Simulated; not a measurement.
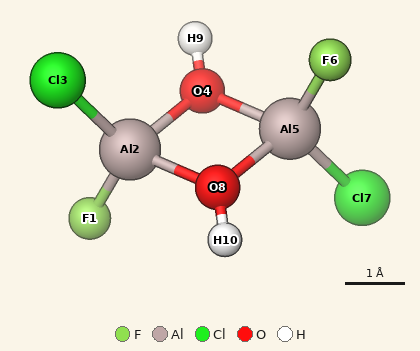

Fig. 1: The starting structure (ball-and-stick view, seen on its broad side; atoms are numbered from 1 in the order of the input). Sticks mark near contacts. Bond lengths as drawn: Al–Cl 2.09 Å, Al–F 1.64 Å, Al–O 1.83 Å and H–O 0.96 Å.

Al₂H₂Cl₂O₂F₂: molecular dynamics

The run: molecular dynamics of Al₂H₂Cl₂O₂F₂, SMILES [F][Al-]1([Cl])[OH+][Al-]([F])([Cl])[OH+]1. Method and program: RKS BLYP/def2-SVP.

The geometry comes from this level: PBE0-D4/def2-TZVP. Figures and captions count atoms from 1; the log counts them from 0 in places.

**Output**
```
Functional definition: BLYP
  name "BLYP"
  cite "Becke, Phys. Rev. A 38, 3098 (1988) doi:10.1103/PhysRevA.38.3098"
  cite "Lee, Yang & Parr, Phys. Rev. B 37, 785 (1988) doi:10.1103/PhysRevB.37.785"
  parameter beta = 0.0042
  parameter a = 0.04918
  parameter b = 0.132
  parameter c = 0.2533
  parameter d = 0.349
  exchange = b88_x(beta = beta)
  correlation = lyp_c(a = a, b = b, c = c, d = d)
1474 factors; their error is unknown
mean field evaluation 1: about -47777.7721 eV, gradient 9.4e1 eV
mean field evaluation 2: about -47734.4953 eV, gradient 1.8e2 eV
mean field evaluation 4: about -47792.0600 eV, gradient 8.5e0 eV
mean field evaluation 8: about -47792.2062 eV, gradient 1.6e-1 eV
mean field evaluation 16: about -47792.1215 eV, gradient 1.2e-4 eV
mean field -47792.12145662 eV, -1756.3280688674 hartree, gradient 1.0e-5 eV, S^2 0.000000; 0 other end points of the search recorded, 0 dependent functions left out
the calculation of the forces begins
reference -47792.12184793 eV, -1756.3280832477 hartree; 48, 48 occupied and 90, 90 virtual orbitals, 1474 factors
md step     0: t =     0.00 fs  T =  1000.0 K  F+E_penalty+E_count = -47792.12145662 eV  E_kin = 1.034080 eV  conserved = -47791.08737663 eV  (27 SCF iters)
these checks for a lower state are left out or cut short: starts, cluster_reference, orbital_swaps, neighbouring_geometries, increment
1474 factors; their error is unknown
mean field -47792.08051690 eV, -1756.3265643603 hartree, gradient 8.6e-5 eV, S^2 0.000000; 0 other end points of the search recorded, 0 dependent functions left out
the calculation of the forces begins
reference -47792.08090836 eV, -1756.3265787463 hartree; 48, 48 occupied and 90, 90 virtual orbitals, 1474 factors
md step     1: t =     0.50 fs  T =   961.2 K  F+E_penalty+E_count = -47792.08051690 eV  E_kin = 0.993985 eV  conserved = -47791.08653235 eV  (26 SCF iters)
[... from here on the SCF iterations and repeated set-up lines of each step are left out, up to the last step ...]
md step     2: t =     1.00 fs  T =   881.6 K  F+E_penalty+E_count = -47791.99462491 eV  E_kin = 0.911647 eV  conserved = -47791.08298008 eV  (26 SCF iters)
md step     3: t =     1.50 fs  T =   812.8 K  F+E_penalty+E_count = -47791.91990325 eV  E_kin = 0.840464 eV  conserved = -47791.07944882 eV  (26 SCF iters)
md step     4: t =     2.00 fs  T =   802.0 K  F+E_penalty+E_count = -47791.90892763 eV  E_kin = 0.829334 eV  conserved = -47791.07961775 eV  (28 SCF iters)
md step     5: t =     2.50 fs  T =   847.9 K  F+E_penalty+E_count = -47791.95978759 eV  E_kin = 0.876807 eV  conserved = -47791.08302761 eV  (28 SCF iters)
md step     6: t =     3.00 fs  T =   905.3 K  F+E_penalty+E_count = -47792.02197432 eV  E_kin = 0.936101 eV  conserved = -47791.08595151 eV  (27 SCF iters)
md step     7: t =     3.50 fs  T =   930.2 K  F+E_penalty+E_count = -47792.04825616 eV  E_kin = 0.961923 eV  conserved = -47791.08644921 eV  (28 SCF iters)
md step     8: t =     4.00 fs  T =   909.4 K  F+E_penalty+E_count = -47792.02553951 eV  E_kin = 0.940438 eV  conserved = -47791.08525808 eV  (28 SCF iters)
md step     9: t =     4.50 fs  T =   854.9 K  F+E_penalty+E_count = -47791.96752035 eV  E_kin = 0.884015 eV  conserved = -47791.08370524 eV  (28 SCF iters)
md step    10: t =     5.00 fs  T =   786.7 K  F+E_penalty+E_count = -47791.89579926 eV  E_kin = 0.813536 eV  conserved = -47791.08251065 eV  (28 SCF iters)
md step    11: t =     5.50 fs  T =   722.1 K  F+E_penalty+E_count = -47791.82825078 eV  E_kin = 0.746761 eV  conserved = -47791.08178847 eV  (28 SCF iters)
md step    12: t =     6.00 fs  T =   672.4 K  F+E_penalty+E_count = -47791.77630404 eV  E_kin = 0.695279 eV  conserved = -47791.08138032 eV  (28 SCF iters)
md step    13: t =     6.50 fs  T =   644.0 K  F+E_penalty+E_count = -47791.74666620 eV  E_kin = 0.665943 eV  conserved = -47791.08114416 eV  (29 SCF iters)
md step    14: t =     7.00 fs  T =   640.6 K  F+E_penalty+E_count = -47791.74306006 eV  E_kin = 0.662405 eV  conserved = -47791.08115175 eV  (29 SCF iters)
md step    15: t =     7.50 fs  T =   661.3 K  F+E_penalty+E_count = -47791.76499556 eV  E_kin = 0.683865 eV  conserved = -47791.08171521 eV  (28 SCF iters)
md step    16: t =     8.00 fs  T =   697.2 K  F+E_penalty+E_count = -47791.80336029 eV  E_kin = 0.720921 eV  conserved = -47791.08312845 eV  (27 SCF iters)
md step    17: t =     8.50 fs  T =   727.7 K  F+E_penalty+E_count = -47791.83684011 eV  E_kin = 0.752464 eV  conserved = -47791.08518546 eV  (28 SCF iters)
md step    18: t =     9.00 fs  T =   725.6 K  F+E_penalty+E_count = -47791.83616896 eV  E_kin = 0.750293 eV  conserved = -47791.08681885 eV  (28 SCF iters)
md step    19: t =     9.50 fs  T =   672.7 K  F+E_penalty+E_count = -47791.78092504 eV  E_kin = 0.695634 eV  conserved = -47791.08637236 eV  (29 SCF iters)
md step    20: t =    10.00 fs  T =   581.4 K  F+E_penalty+E_count = -47791.68318193 eV  E_kin = 0.601258 eV  conserved = -47791.08313991 eV  (28 SCF iters)
md step    21: t =    10.50 fs  T =   499.4 K  F+E_penalty+E_count = -47791.59450076 eV  E_kin = 0.516459 eV  conserved = -47791.07938622 eV  (30 SCF iters)
md step    22: t =    11.00 fs  T =   477.0 K  F+E_penalty+E_count = -47791.57075667 eV  E_kin = 0.493300 eV  conserved = -47791.07892915 eV  (30 SCF iters)
md step    23: t =    11.50 fs  T =   520.6 K  F+E_penalty+E_count = -47791.61878303 eV  E_kin = 0.538333 eV  conserved = -47791.08206690 eV  (30 SCF iters)
md step    24: t =    12.00 fs  T =   588.5 K  F+E_penalty+E_count = -47791.69202209 eV  E_kin = 0.608527 eV  conserved = -47791.08528674 eV  (30 SCF iters)
md step    25: t =    12.50 fs  T =   633.3 K  F+E_penalty+E_count = -47791.73909490 eV  E_kin = 0.654879 eV  conserved = -47791.08621248 eV  (30 SCF iters)
md step    26: t =    13.00 fs  T =   635.7 K  F+E_penalty+E_count = -47791.74036919 eV  E_kin = 0.657329 eV  conserved = -47791.08526264 eV  (28 SCF iters)
md step    27: t =    13.50 fs  T =   603.6 K  F+E_penalty+E_count = -47791.70549668 eV  E_kin = 0.624202 eV  conserved = -47791.08374902 eV  (29 SCF iters)
md step    28: t =    14.00 fs  T =   556.4 K  F+E_penalty+E_count = -47791.65517733 eV  E_kin = 0.575384 eV  conserved = -47791.08247686 eV  (28 SCF iters)
md step    29: t =    14.50 fs  T =   512.2 K  F+E_penalty+E_count = -47791.60837491 eV  E_kin = 0.529653 eV  conserved = -47791.08162923 eV  (29 SCF iters)
these checks for a lower state are left out or cut short: starts, cluster_reference, orbital_swaps, neighbouring_geometries, increment
1474 factors; their error is unknown
mean field -47791.57848445 eV, -1756.3081150082 hartree, gradient 7.5e-6 eV, S^2 0.000000; 0 other end points of the search recorded, 0 dependent functions left out
the calculation of the forces begins
reference -47791.57888304 eV, -1756.3081296562 hartree; 48, 48 occupied and 90, 90 virtual orbitals, 1474 factors
1474 factors; their error is unknown
mean field evaluation 256: about -47791.5785 eV, gradient 2.6e-2 eV
mean field -47791.57848445 eV, -1756.3081150082 hartree, gradient 7.4e-6 eV, S^2 0.000000; 1 other end points of the search recorded, 0 dependent functions left out
the calculation of the forces begins
reference -47791.57888304 eV, -1756.3081296562 hartree; 48, 48 occupied and 90, 90 virtual orbitals, 1474 factors
md step    30: t =    15.00 fs  T =   484.0 K  F+E_penalty+E_count = -47791.57848445 eV  E_kin = 0.500520 eV  conserved = -47791.08109269 eV  (30 SCF iters)
```

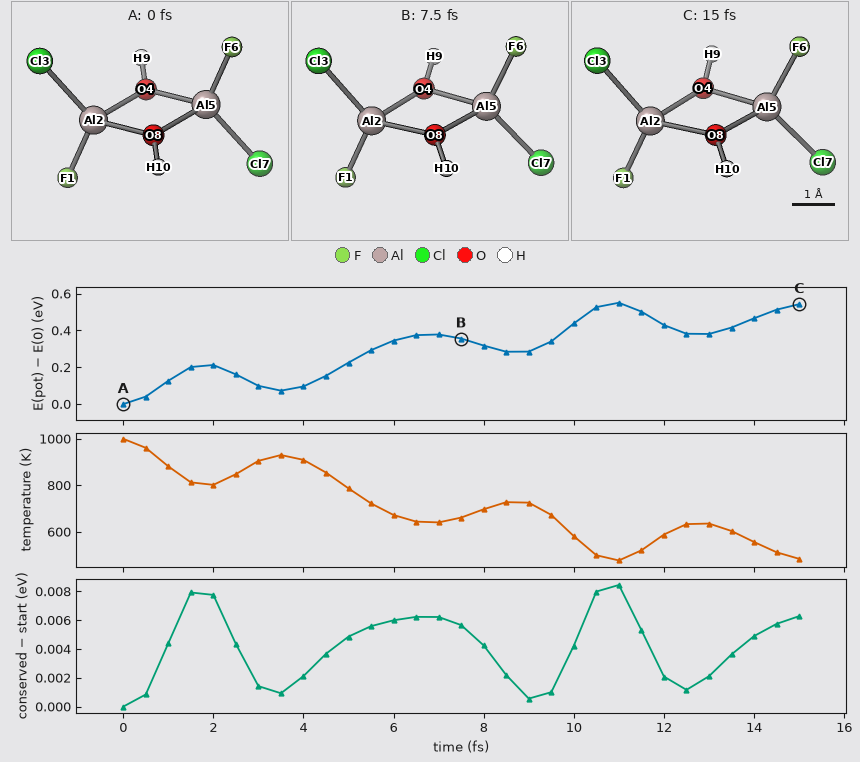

Fig. 2: Frames of the molecular dynamics (ball-and-stick, seen at a tilt) above the curves, on which the letters mark them. The trajectory kept here has 31 frames over 15 fs. The temperature starts at 1000 K, ranges from 477 to 1000 K and averages 599 K over the second half. The potential energy ends 0.543 eV above its first value. The conserved quantity stays within 0.0084 eV. After an unweighted best fit of the last frame on the first, the root-mean-square displacement is 0.15 Å, and H10 has moved furthest (0.25 Å).

```
Total energy: -47791.57888304 eV, -1756.3081296562 hartree
Atom 0 at    -0.655431    -2.388163     1.129770 Å, force     0.177155     0.544243     0.041636 eV/Å
Atom 1 at    -0.866312    -0.721677     0.937867 Å, force     0.499219    -0.141907    -1.176664 eV/Å
Atom 2 at    -2.506396     0.180622     1.833207 Å, force    -0.373774     0.301310     0.443760 eV/Å
Atom 3 at    -0.829811    -0.261734    -0.925664 Å, force     1.986037     0.508223     0.933785 eV/Å
Atom 4 at     0.897344     0.686327    -0.815167 Å, force    -1.284301     1.358688    -0.954756 eV/Å
Atom 5 at     0.664538     2.344399    -1.281131 Å, force    -0.051701    -1.313959     0.588458 eV/Å
Atom 6 at     2.478398    -0.155176    -1.855314 Å, force     0.648999    -0.489348    -0.274016 eV/Å
Atom 7 at     0.805814     0.296420     0.953457 Å, force     2.251811    -0.937417     2.039666 eV/Å
Atom 8 at    -1.355045     0.181738    -1.608063 Å, force    -0.686786    -0.081678     0.095991 eV/Å
Atom 9 at     1.718486     0.176214     1.521481 Å, force    -3.166659     0.251845    -1.737859 eV/Å
Dipole moment:     0.147683     0.037151     0.237907 e Å
```

**Trajectory as extended XYZ (Å, eV, eV/Å), 10 of the 31 frames kept, from step=0 to step=30**
```
10
Properties=species:S:1:pos:R:3:forces:R:3 step=0 time_fs=0.0 energy=-47792.12146 temperature=1000.0
F    -0.5621   -2.2936    1.1305    0.1754  -1.0821   0.1810
Al   -0.8375   -0.6989    0.8491   -0.3892   0.3686   0.2200
Cl   -2.4538    0.2088    1.8039   -0.4350   0.2152   0.2603
O    -0.7421   -0.2182   -0.9092    0.1057  -0.2571  -0.1065
Al    0.8374    0.6989   -0.8490    0.3895  -0.3685  -0.2201
F     0.5614    2.2936   -1.1301   -0.1757   1.0822  -0.1809
Cl    2.4542   -0.2078   -1.8039    0.4350  -0.2152  -0.2605
O     0.7422    0.2179    0.9092   -0.1056   0.2572   0.1068
H    -1.4865   -0.0135   -1.4761   -0.6376   0.1329  -0.5207
H     1.4868    0.0127    1.4757    0.6375  -0.1332   0.5205
10
Properties=species:S:1:pos:R:3:forces:R:3 step=3 time_fs=1.5 energy=-47791.91990 temperature=812.8
F    -0.5727   -2.2986    1.1295    0.2292  -1.1398   0.2009
Al   -0.8401   -0.7035    0.8599   -0.3510   0.5973  -0.0255
Cl   -2.4578    0.2052    1.8057   -0.4369   0.2405   0.3090
O    -0.7538   -0.2262   -0.9074   -0.7419   0.4000  -1.1817
Al    0.8460    0.6953   -0.8437   -0.0205  -0.0473  -0.3188
F     0.5720    2.2999   -1.1459   -0.1327   0.6696  -0.0968
Cl    2.4547   -0.2014   -1.8080    0.5205  -0.2760  -0.2902
O     0.7517    0.2260    0.9134   -4.0307   1.0213  -2.6183
H    -1.4673    0.0442   -1.5469    0.5690  -0.4023   0.7473
H     1.4652    0.0537    1.4164    4.3950  -1.0634   3.2742
10
Properties=species:S:1:pos:R:3:forces:R:3 step=7 time_fs=3.5 energy=-47792.04826 temperature=930.2
F    -0.5865   -2.3073    1.1286    0.2669  -1.1384   0.2095
Al   -0.8439   -0.7089    0.8741   -0.2523   0.7580  -0.3034
Cl   -2.4636    0.2006    1.8085   -0.4544   0.2705   0.3702
O    -0.7709   -0.2359   -0.9076   -0.7059   0.9899  -1.7909
Al    0.8573    0.6904   -0.8369   -0.4931   0.3853  -0.4618
F     0.5859    2.3094   -1.1671   -0.0754   0.1317   0.0153
Cl    2.4560   -0.1932   -1.8138    0.6418  -0.3573  -0.3465
O     0.7573    0.2386    0.9146   -0.0849  -0.0310   0.3119
H    -1.4227    0.1064   -1.6143    0.9184  -0.8597   1.5742
H     1.5588    0.0787    1.4289    0.2390  -0.1489   0.4214
10
Properties=species:S:1:pos:R:3:forces:R:3 step=10 time_fs=5.0 energy=-47791.89580 temperature=786.7
F    -0.5965   -2.3153    1.1282    0.2759  -1.0565   0.1987
Al   -0.8470   -0.7123    0.8846   -0.1446   0.7867  -0.5019
Cl   -2.4683    0.1974    1.8108   -0.4657   0.2893   0.4056
O    -0.7849   -0.2416   -0.9104    0.2718   0.8643  -1.0751
Al    0.8654    0.6870   -0.8322   -0.7557   0.6845  -0.5504
F     0.5962    2.3168   -1.1830   -0.0421  -0.2425   0.1036
Cl    2.4573   -0.1873   -1.8184    0.7177  -0.4122  -0.3860
O     0.7605    0.2482    0.9153    2.6212  -0.5768   2.1054
H    -1.3677    0.1329   -1.6281    0.1583  -0.6551   1.0381
H     1.6501    0.0904    1.4594   -2.6366   0.3183  -1.3380
10
Properties=species:S:1:pos:R:3:forces:R:3 step=13 time_fs=6.5 energy=-47791.74667 temperature=644.0
F    -0.6062   -2.3246    1.1280    0.2768  -0.8990   0.1760
Al   -0.8502   -0.7150    0.8946   -0.0211   0.7637  -0.7004
Cl   -2.4732    0.1943    1.8134   -0.4666   0.3043   0.4308
O    -0.7984   -0.2463   -0.9146    1.6886   0.2066   0.5367
Al    0.8729    0.6842   -0.8280   -0.9610   0.9470  -0.6249
F     0.6065    2.3239   -1.1988   -0.0195  -0.5768   0.1984
Cl    2.4592   -0.1816   -1.8233    0.7677  -0.4567  -0.4088
O     0.7670    0.2570    0.9188    3.0284  -0.7011   2.3663
H    -1.3100    0.1463   -1.6210   -1.0838   0.0648  -0.3729
H     1.6882    0.1082    1.4633   -3.2095   0.3473  -1.6012
10
Properties=species:S:1:pos:R:3:forces:R:3 step=17 time_fs=8.5 energy=-47791.83684 temperature=727.7
F    -0.6186   -2.3385    1.1280    0.2714  -0.5954   0.1392
Al   -0.8545   -0.7178    0.9071    0.1323   0.6633  -0.9227
Cl   -2.4802    0.1905    1.8172   -0.4541   0.3188   0.4553
O    -0.8127   -0.2522   -0.9189    2.3996  -0.1184   1.4383
Al    0.8817    0.6817   -0.8231   -1.2014   1.2126  -0.7210
F     0.6202    2.3322   -1.2195   -0.0038  -0.9347   0.3260
Cl    2.4623   -0.1745   -1.8301    0.7945  -0.4957  -0.4084
O     0.7816    0.2674    0.9280    0.6384  -0.4706   0.9044
H    -1.2707    0.1678   -1.6265   -1.5748   0.4538  -1.0240
H     1.6391    0.1423    1.4198   -1.0020  -0.0338  -0.1870
10
Properties=species:S:1:pos:R:3:forces:R:3 step=20 time_fs=10.0 energy=-47791.68318 temperature=581.4
F    -0.6276   -2.3497    1.1282    0.2605  -0.3267   0.1124
Al   -0.8576   -0.7192    0.9157    0.2272   0.5302  -1.0288
Cl   -2.4858    0.1879    1.8204   -0.4402   0.3256   0.4686
O    -0.8199   -0.2567   -0.9200    1.6839   0.7045   0.2188
Al    0.8871    0.6809   -0.8202   -1.3484   1.3374  -0.7935
F     0.6304    2.3373   -1.2346   -0.0026  -1.1260   0.4119
Cl    2.4652   -0.1695   -1.8356    0.7892  -0.5102  -0.3906
O     0.7936    0.2744    0.9365   -3.9859   0.0527  -1.8140
H    -1.2789    0.1936   -1.6534   -0.6866  -0.3304   0.3516
H     1.5756    0.1675    1.3813    3.5028  -0.6570   2.4635
10
Properties=species:S:1:pos:R:3:forces:R:3 step=23 time_fs=11.5 energy=-47791.61878 temperature=520.6
F    -0.6362   -2.3613    1.1286    0.2396  -0.0537   0.0888
Al   -0.8606   -0.7202    0.9234    0.3126   0.3445  -1.0942
Cl   -2.4917    0.1855    1.8239   -0.4291   0.3271   0.4760
O    -0.8247   -0.2603   -0.9208    1.0989   1.3638  -0.7277
Al    0.8915    0.6812   -0.8179   -1.4204   1.4023  -0.8556
F     0.6407    2.3411   -1.2492   -0.0081  -1.2492   0.4803
Cl    2.4686   -0.1649   -1.8412    0.7710  -0.5152  -0.3685
O     0.8008    0.2815    0.9427   -4.1849  -0.0097  -1.9503
H    -1.3023    0.2126   -1.6735    0.0401  -0.9641   1.4326
H     1.5799    0.1797    1.3913    3.5803  -0.6457   2.5186
10
Properties=species:S:1:pos:R:3:forces:R:3 step=27 time_fs=13.5 energy=-47791.70550 temperature=603.6
F    -0.6474   -2.3769    1.1292    0.2019   0.2956   0.0609
Al   -0.8641   -0.7211    0.9323    0.4252   0.0572  -1.1498
Cl   -2.4999    0.1826    1.8290   -0.4087   0.3180   0.4681
O    -0.8287   -0.2622   -0.9232    1.1950   1.2524  -0.3794
Al    0.8956    0.6834   -0.8158   -1.3759   1.4102  -0.9181
F     0.6543    2.3440   -1.2679   -0.0271  -1.3205   0.5474
Cl    2.4739   -0.1591   -1.8491    0.7197  -0.5078  -0.3275
O     0.8032    0.2906    0.9480    1.1301  -0.7405   1.2704
H    -1.3328    0.2069   -1.6540    0.0540  -0.8353   1.2620
H     1.6779    0.1778    1.4724   -1.9142   0.0707  -0.8338
10
Properties=species:S:1:pos:R:3:forces:R:3 step=30 time_fs=15.0 energy=-47791.57848 temperature=484.0
F    -0.6554   -2.3882    1.1298    0.1772   0.5442   0.0416
Al   -0.8663   -0.7217    0.9379    0.4992  -0.1419  -1.1767
Cl   -2.5064    0.1806    1.8332   -0.3738   0.3013   0.4438
O    -0.8298   -0.2617   -0.9257    1.9860   0.5082   0.9338
Al    0.8973    0.6863   -0.8152   -1.2843   1.3587  -0.9548
F     0.6645    2.3444   -1.2811   -0.0517  -1.3140   0.5885
Cl    2.4784   -0.1552   -1.8553    0.6490  -0.4893  -0.2740
O     0.8058    0.2964    0.9535    2.2518  -0.9374   2.0397
H    -1.3550    0.1817   -1.6081   -0.6868  -0.0817   0.0960
H     1.7185    0.1762    1.5215   -3.1667   0.2518  -1.7379
```

This output came from the following input.

**The input**
```yaml
crystal:
  periodic: [false, false, false]
  atoms:
    - {symbol: F, position_ang: [-0.562094, -2.293558, 1.130477]}
    - {symbol: Al, position_ang: [-0.837544, -0.698859, 0.849116]}
    - {symbol: Cl, position_ang: [-2.453812, 0.208793, 1.803908]}
    - {symbol: O, position_ang: [-0.742080, -0.218249, -0.909240]}
    - {symbol: Al, position_ang: [0.837437, 0.698936, -0.849049]}
    - {symbol: F, position_ang: [0.561412, 2.293586, -1.130115]}
    - {symbol: Cl, position_ang: [2.454205, -0.207784, -1.803877]}
    - {symbol: O, position_ang: [0.742198, 0.217936, 0.909199]}
    - {symbol: H, position_ang: [-1.486510, -0.013503, -1.476099]}
    - {symbol: H, position_ang: [1.486777, 0.012701, 1.475691]}
basis:
  gaussian: {orbitals: def2-SVP}
hamiltonian: {xc: {name: BLYP}}
md: {timestep: 0.5 fs, n_steps: 30, ensemble: nvt_nose_hoover, temperature: 1000, initial_velocities: maxwell_boltzmann, seed: 913}
```

Command:
```bash
dft run in.yaml --threads 4 --pin off --events-out ev --progress --plain --max-ram 11315MiB
```

**Key numbers**

| quantity | value |
| --- | --- |
| outcome | finished |
| mean temperature over the second half | 599 K |
| trajectory | 30 steps, 15 fs |
| ensemble | nvt_nose_hoover |
| temperature in the input | 1000 K |
| time step | 0.5 fs |
| potential energy (last step) | −47791.5789 eV |
| SCF solution under orbital rotations (last step) | stable |
| largest force (length of the vector) (last step) | 3.621 eV/Å |
| dipole moment (last step) | 1.36 D |
| hardware | 4 threads of Arm Neoverse V1, 23 GiB of memory available, shared host |
| wall time | 60 s (CPU time 3.8 min) |
| peak memory | 0.72 GiB |

**Notes**

So short a trajectory is not equilibrated. The temperature stays far from the 1000 K of the thermostat over the second half: the run isn't equilibrated.
